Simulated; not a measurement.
Single-point calculation, with input and output: Ti

System: Ti (6 atoms in the cell).
Method: DFT PBE, scalar-relativistic, plane waves, PAW, no spin polarisation.

The structure derives from an entry of the Crystallography Open Database. It belongs to a series of runs on one base structure; here: band edges of the strained film's bulk. Figures and captions count atoms from 1; the log counts them from 0 in places.

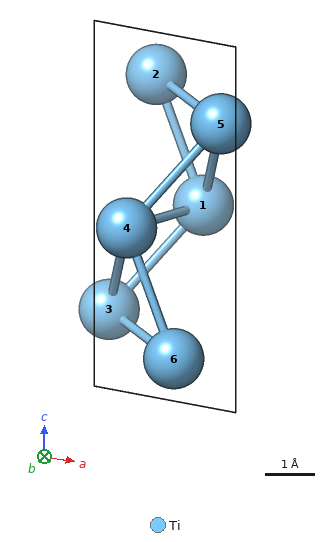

Fig. 1: The structure as given in the input (ball-and-stick view of the reduced cell, along the b axis; atoms are numbered from 1 in the order of the input).

### Input file
```yaml
crystal:
  lattice:
    - [5.4697623219, -1.263e-07, 0.0008341341]
    - [-2.7348813503, 8.2046432653, 0.0020671391]
    - [-1.6107983211, 1.0530421715, 2.277353343]
  atoms:
    - { symbol: Ti, position: [0.2505854693, 0.4490425075, 0.5732777755] }
    - { symbol: Ti, position: [0.2505854693, 0.1157091742, 0.5732777755] }
    - { symbol: Ti, position: [0.2505854693, 0.7823758408, 0.5732777755] }
    - { symbol: Ti, position: [0.7494145307, 0.5509574925, 0.4267222245] }
    - { symbol: Ti, position: [0.7494145307, 0.2176241592, 0.4267222245] }
    - { symbol: Ti, position: [0.7494145307, 0.8842908258, 0.4267222245] }
basis:
  ecutwfc: 420
kpoints:
  mp_grid: { grid: [7, 5, 15] }
hamiltonian:
  xc: pbe
scf:
  occupations: { method: gaussian, width: 0.1 }
output:
  forces: true
  stress: true
  eigenvalues: true
```

Run on 4 threads of Arm Neoverse V1, 24 GiB of memory available, shared host.

Launched with:
```bash
dft run input.yaml --threads 4 --pin off --max-ram 10240MiB --backend cpu --events-out ev --progress --plain --runs-dir out
```

### The program's output
```
Engine: dft, aarch64-unknown-linux-gnu
Pseudopotentials: kind: paw
Pseudopotential: Ti, paw, valence charge 12, recommended cutoff 420 eV (normal), Ti.paw
Functional definition: PBE
  parameter kappa = 0.804
  parameter beta = 0.06672455060314922
  exchange = pbe_x(kappa = kappa, mu = beta*pi^2/3)
  correlation = pbe_c(beta = beta)
Crystal: 6 atoms, lattice volume = 102.199 Å³
Basis set: ecut = 420 eV, 1993 PW (Γ), exchange–correlation on 80×120×40 points (8 copies of the dense FFT grid, shifted against one another)
Bands: 44, of which v1, the nominal top of the filled ones, is band 36 counted from 1 (35 counted from 0)
Symmetry: 6 space group operations
Space group: P-1 (ITA 2), of the structure as read, at distance tolerance 4.7e-5 Å
k-points: 263 of 525
Non-local potential: Ti, projectors of the file, l = 0: 3, l = 1: 2, l = 2: 3, l = 3: 1
PAW form: soft (Blöchl's): semilocal exchange-correlation on the pseudo side does not see the compensation charge
PAW one-centre angular grid: Ti, 590 points (default); XC on 64 Gauss nodes
Initial density: superposition of atomic densities (neutral atoms: chi_scale 0, normalization atom), corrected by the library's trained network
Initial wavefunctions: pseudopotential atomic-orbital guess
Functional: x = pbe(κ = 0.804, μ = 0.2195149727645171), c = pbe(β = 0.06672455060314922)
SCF iter   1: F=—  HF=-14997.926383 eV  |F-HF|=—  |Δ(HF+E_count)|=         —  Δρ=4.71e-3  dr2=9.56e-3  ethr=1.77e-3  ⟨swp⟩=6.2  Hψ=45433  notcnv=0
preconditioner: auto → Kerker (q_TF=auto, 2.574 Å⁻¹)  [metal: Δε(μ)=0.003 eV  Ē_g=2.445 eV  σ=0.100 eV  W_gap=0.02  n_scr=32 (ndim 8)  ℏωp=18.0 eV  f_vac=0.000  D(μ)=6.59/eV (n_scr^D=68)]
SCF iter   2: F=—  HF=-14997.925337 eV  |F-HF|=—  |Δ(HF+E_count)|=   1.05e-3  Δρ=2.61e-3  dr2=3.64e-3  ethr=1.33e-5  ⟨swp⟩=2.0  Hψ=15166  notcnv=0
SCF iter   3: F=—  HF=-14997.925639 eV  |F-HF|=—  |Δ(HF+E_count)|=   3.02e-4  Δρ=5.15e-4  dr2=1.44e-4  ethr=5.05e-6  ⟨swp⟩=3.0  Hψ=22696  notcnv=0
SCF iter   4: F=—  HF=-14997.925631 eV  |F-HF|=—  |Δ(HF+E_count)|=   7.86e-6  Δρ=1.68e-4  dr2=2.05e-5  ethr=2.00e-7  ⟨swp⟩=2.0  Hψ=19159  notcnv=0
SCF iter   5: F=—  HF=-14997.925631 eV  |F-HF|=—  |Δ(HF+E_count)|=   4.37e-7  Δρ=5.05e-5  dr2=2.18e-6  ethr=2.84e-8  ⟨swp⟩=2.0  Hψ=14306  notcnv=0
SCF iter   6: F=-14997.925631 eV  HF=-14997.925631 eV  |F-HF|=2.66e-8  |Δ(HF+E_count)|=   8.22e-8  Δρ=8.83e-6  dr2=7.92e-8  ethr=1.39e-10  ⟨swp⟩=6.0  Hψ=41050  notcnv=0
SCF 1 converged in 6 iterations: F = -14997.925631 eV  dr2 = 7.92e-8
  greatest PAW one-centre occupation: 0.999 electrons in one spin orbital (limit 2), on the Ti atom at site 5 (counted from 0), in its partial waves of l = 0
SCF converged after 6 iterations
Free energy (F): -14997.925631 eV
Harris-Foulkes:  -14997.925631 eV  (|F-HF|=2.66e-8)
Internal energy: -14997.892182 eV  (E = F + TS)
E sigma→0 (E₀):  -14997.908906 eV
Entropy (-TS):   -0.033449 eV (-5.575 meV/atom)
Fermi energy:    13.673151 eV
--- Per-component energies (eV) ---
  E_band       = -920.939796
  E_kinetic    = 1637.564462
  E_local      = -4816.525005  (includes V_loc(G=0)·N_el)
  E_nonlocal   = 48.686183
  E_hartree    = 1984.226985
  E_xc         = -585.848872
  E_vxc        = -733.042245  (∫ρ·V_xc dr)
  E_paw        = -6285.981556  (= ΣΔE_a)
  E_vpaw       = -1026.092027  (= ΣTr[D̂ρ^β])
  E_aug_tail   = 0.000717  (compensation charges beyond the density's cutoff)
  E_ewald      = -6980.015097
  E_smearing   = -0.033449  (= −TS)
  E_closure    = 0.000000  (closes the sum)
  Σ components = -14997.925631   (vs F -14997.925631, Δ=0.00e0)
--- Forces (eV/Å), atoms counted from 1 ---
  atom   1  Ti    -0.00037652    -0.00137515    -0.00008168
  atom   2  Ti    -0.00037652    -0.00137515    -0.00008168
  atom   3  Ti    -0.00037652    -0.00137515    -0.00008168
  atom   4  Ti     0.00037652     0.00137515     0.00008168
  atom   5  Ti     0.00037652     0.00137515     0.00008168
  atom   6  Ti     0.00037652     0.00137515     0.00008168
  max |Σ_I F_I| component: 1.08e-18 eV/Å
--- Stress (GPa, compression-positive) ---
        2.185522       2.059822      -0.011230
        2.059822       4.893119       0.008345
       -0.011231       0.008345       0.004877
  P = ⅓ Tr σ = 2.3612 GPa (23.612 kbar)
--- Band table (eV; the first three rows and the last of 263) ---
  k-point 0: bands = ["-43.0873", "-42.9924", "-42.9924", "-42.9313", "-42.9003", "-42.9003", "-19.7237", "-19.5093", "-19.5093", "-19.4143", "-19.4143", "-19.2868", "-19.2868", "-19.1970", "-19.1970", "-19.0693", "-19.0467", "-19.0467", "-19.0082", "-19.0077", "-19.0077", "-18.9597", "-18.9382", "-18.9034", "7.4666", "10.1248", "10.1248", "10.9721", "11.8662", "11.8662", "12.1481", "12.1481", "13.1888", "13.1888", "14.1635", "14.1635", "14.1826", "14.5523", "14.5778", "14.5778", "14.6009", "14.7730", "14.8282", "14.9951"]
  k-point 1: bands = ["-43.0815", "-42.9998", "-42.9801", "-42.9312", "-42.9059", "-42.8977", "-19.7078", "-19.5220", "-19.5130", "-19.4139", "-19.3687", "-19.3376", "-19.2646", "-19.2136", "-19.1677", "-19.0843", "-19.0566", "-19.0478", "-19.0284", "-19.0161", "-19.0053", "-18.9840", "-18.9460", "-18.9088", "7.6230", "9.8678", "10.5399", "11.0604", "11.8600", "11.9634", "12.0021", "12.3295", "13.1190", "13.1247", "14.0358", "14.0500", "14.1893", "14.2545", "14.4868", "14.5907", "14.6366", "14.7851", "14.8010", "14.9613"]
  k-point 2: bands = ["-43.0652", "-43.0012", "-42.9653", "-42.9307", "-42.9135", "-42.8983", "-19.6648", "-19.5292", "-19.5251", "-19.4018", "-19.3540", "-19.3233", "-19.2731", "-19.2394", "-19.1332", "-19.1272", "-19.0888", "-19.0664", "-19.0552", "-19.0495", "-19.0296", "-19.0108", "-18.9603", "-18.9237", "8.0758", "9.8003", "11.0333", "11.3068", "11.8944", "12.0426", "12.0810", "12.4268", "12.9751", "12.9975", "13.5554", "13.7585", "13.8900", "14.1650", "14.4230", "14.4543", "14.5561", "14.6987", "14.8778", "15.0078"]
  k-point 262: bands = ["-43.0398", "-42.9732", "-42.9660", "-42.9659", "-42.9422", "-42.9102", "-19.5761", "-19.5077", "-19.4927", "-19.4793", "-19.4053", "-19.2345", "-19.1905", "-19.1841", "-19.1664", "-19.1382", "-19.0956", "-19.0834", "-19.0458", "-19.0453", "-19.0306", "-18.9980", "-18.9806", "-18.9468", "8.6348", "10.3081", "10.5425", "10.8016", "11.3451", "11.5387", "12.5676", "12.6909", "13.2172", "13.2590", "13.5674", "13.9472", "13.9658", "14.0576", "14.2464", "14.4657", "14.6376", "14.6527", "14.7139", "14.7410"]
```

### Key numbers

- outcome: converged
- space group (tolerance 0.01 Å): P-1 (2)
- electrons treated: 72
- free energy: −14997.9256 eV
- Fermi energy: 13.673 eV
- gap on the k-point mesh: none (metallic)
- pressure: 2.36 GPa
- largest force (length of the vector): 0.001 eV/Å
- wall time: 20 s (CPU time 78 s)
- peak memory: 1 GiB
